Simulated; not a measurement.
# Ta on the Ga site in GaP: how the atoms around it move

Ta on the Ga site in GaP, a crystal with space group F4̄3m: charge state +1, in a supercell of 54 atoms whose total spin moment was set to 1 μB. The atoms were relaxed with r²SCAN.

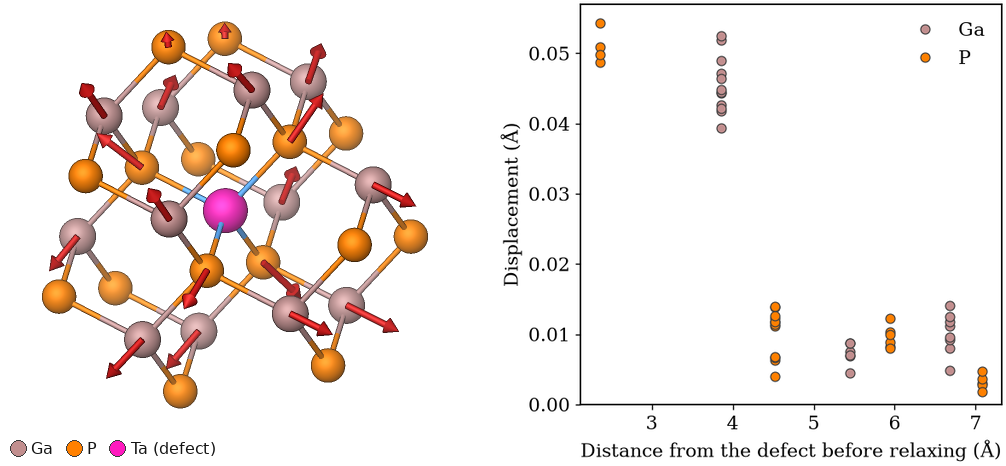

Left: the surroundings of the defect before relaxing, with arrows 28 times as long as the displacements. Right: how far each other atom moves.

The nearest neighbours of the Ta atom are four P. Their distance from it grows from 2.36 to 2.41 Å on average. The largest displacement of another atom is 0.05 Å; beyond 5.8 Å, half the shortest distance between a defect and its periodic image, no atom moves by more than 0.02 Å.

Cost of the run (relaxation of atoms, r2SCAN, spin-polarised, TaGa26P27, 54 atoms, charge +1, k-mesh 2×2×2, cutoff 500 eV): 29 min of wall time on 4 threads of Intel Xeon Platinum 8259CL at 2.50GHz (Skylake/Cascade Lake), shared host.
